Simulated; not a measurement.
# BN (triplet): inputs that go wrong at distance B1–N2 = 1.858 Å

3 inputs are run for BN (triplet) as typed; the log has to tell whether the result can be used and what must change.

Method: the settings change from run to run; program: unnamed code, Gaussian basis.

12 further runs of the same task are left out: 11 that didn't finish, 1 set aside as unsound or not needed.

**1. The geometry**

The geometry derives from a PBE0/def2-TZVP stationary point (not a proven minimum). One bond is set to the value named and the two fragments are kept rigid.

2 atoms, charge 0, spin multiplicity 3.

Atoms are counted from 1 here; the program's logs count them from 0.

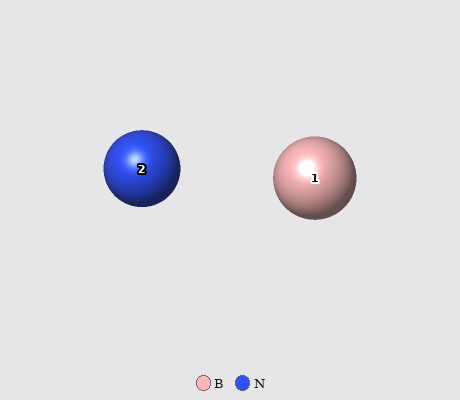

The structure; boron pink, nitrogen blue; atoms are numbered from 1 in the order of the file.

As a file:

```xyz
2
BN
B     0.00000    0.00000    0.00000
N     0.00000    0.00000    1.85800
```

**2. Input 1**

The input, in.yaml:

```yaml
crystal:
  periodic: [false, false, false]
  atoms:
    - {symbol: B, position_ang: [0.000000, 0.000000, 0.000000]}
    - {symbol: N, position_ang: [0.000000, 0.000000, 1.858000]}
basis:
  gaussian: {orbitals: 6-31G}
magnetization: {spin_polarized: false, initial_magnetization: 2}
correlation: {method: sc_nevpt2, electrons: valence}
scf: {lower_state_search: off}
output: {forces: true}
```

The run is started by

```console
> dft run in.yaml --threads 1 --pin off --events-out ev --progress --plain --max-ram 2393MiB
```

Log:

```text
Error: this correlation method needs an active space: name one as the reference
```

It took 0.03 s on 1 thread of Arm Neoverse V2, shared host.

Diagnosis: The run was refused. This method needs an active space and has none. Cure: add an active_space block.

**3. Input 2**

The input, in.yaml:

```yaml
crystal:
  periodic: [false, false, false]
  atoms:
    - {symbol: B, position_ang: [0.000000, 0.000000, 0.000000]}
    - {symbol: N, position_ang: [0.000000, 0.000000, 1.858000]}
basis:
  gaussian: {orbitals: 6-31G}
magnetization: {spin_polarized: true, initial_magnetization: 8}
correlation: {method: ccsd, electrons: all}
output: {forces: true}
```

Same command.

Log (excerpt; [...] marks lines left out):

```text
Functional definition: HF
  name "HF"
  cite "Fock, Z. Phys. 61, 126 (1930) doi:10.1007/BF01340294"
  parent pbe
[...]
258 factors; integrals over basis functions are off by at most 1.2e-4 eV
[...]
mean field -2127.87501134 eV, -78.1979643412 hartree, gradient 4.2e-6 eV, S^2 20.000010; 0 other end points of the search recorded, 0 dependent functions left out
reference -2127.87501134 eV, -78.1979643412 hartree; 10, 2 occupied and 8, 16 virtual orbitals, 258 factors
second order -0.49396843 eV of doubles, -0.00000000 eV of singles
cycle   1  -0.61094432 eV  change   -1.2e-1 eV  update   2.4e-2
[...]
cycle   6  -0.65661969 eV  change   -2.5e-6 eV  update   2.9e-6
[...]
Total energy: -2128.53163103 eV, -78.2220946697 hartree
Atom 0 at     0.000000     0.000000     0.000000 Å, force     0.000000    -0.000000   -11.650901 eV/Å
Atom 1 at     0.000000     0.000000     1.858000 Å, force    -0.000000     0.000000    11.650901 eV/Å
Dipole moment:    -0.000000     0.000000     2.026587 e Å
```

Run time: 0.27 s. Hardware: 1 thread of Arm Neoverse V2, shared host.

Diagnosis: The run converged, which proves nothing about the input. Far too many unpaired electrons are asked for. Its energy belongs to the state of multiplicity 9, not to the triplet that was meant. To mend it, set initial_magnetization to that of the wanted state.

**4. Input 3**

The input, in.yaml:

```yaml
crystal:
  periodic: [false, false, false]
  atoms:
    - {symbol: B, position_ang: [0.000000, 0.000000, 0.000000]}
    - {symbol: N, position_ang: [0.000000, 0.000000, 1.858000]}
basis:
  gaussian: {orbitals: cc-pVDZ}
magnetization: {spin_polarized: false, initial_magnetization: 2}
correlation: {active_space: {window: {electrons: 4, orbitals: 4}, states: [{multiplicity: 3, irrep: 12, weights: [1]}]}}
scf: {lower_state_search: full}
```

Same command.

Log:

```text
Functional definition: HF
  name "HF"
  cite "Fock, Z. Phys. 61, 126 (1930) doi:10.1007/BF01340294"
  parent pbe
  exchange = exact_x
  correlation = 0
484 factors; integrals over basis functions are off by at most 1.3e-7 eV
mean field evaluation 1: about -2144.4307 eV, gradient 1.7e1 eV
mean field evaluation 2: about -2144.4319 eV, gradient 1.7e1 eV
mean field evaluation 4: about -2146.1661 eV, gradient 2.4e0 eV
mean field evaluation 8: about -2146.4496 eV, gradient 2.8e-1 eV
mean field evaluation 16: about -2146.5636 eV, gradient 9.5e-1 eV
mean field evaluation 32: about -2139.0763 eV, gradient 1.6e-2 eV
mean field evaluation 64: about -2141.3219 eV, gradient 5.6e0 eV
mean field evaluation 96: about -2146.1290 eV, gradient 4.2e0 eV
mean field evaluation 128: about -2110.5526 eV, gradient 6.1e1 eV
mean field evaluation 160: about -2147.8391 eV, gradient 6.8e-4 eV
mean field evaluation 192: about -2146.4515 eV, gradient 1.6e-1 eV
mean field -2147.83910968 eV, -78.9316314232 hartree, gradient 1.2e-6 eV, S^2 2.000000; 16 other end points of the search recorded, 0 dependent functions left out
reference -2147.83910968 eV, -78.9316314232 hartree; 7, 5 occupied and 21, 23 virtual orbitals, 484 factors
Error: the irrep 12 is not accepted for these orbitals, which take A1, B1, B2, A2, or 1 to 4
```

Run time: 0.48 s. Hardware: 1 thread of Arm Neoverse V2, shared host.

What is wrong: The run stopped with an error. The symmetry label isn't in the molecule's group. Fix: name an irrep that the log lists.

**5. How the runs ended**

| input | level | ended | cause | time |
| --- | --- | --- | --- | --- |
| 1 | 'sc_nevpt2'/6-31G | refused | this method needs an active space and has none | 0.03 s |
| 2 | CCSD on UHF/6-31G | converged | far too many unpaired electrons are asked for | 0.27 s |
| 3 | CASSCF(4,4)/cc-pVDZ | stopped by an error | the symmetry label isn't in the molecule's group | 0.48 s |

1 refused, 1 converged, 1 stopped by an error. The input that converges on a wrong geometry or spin is the dangerous one: no error points at it, so geometry and ⟨S²⟩ have to be checked.
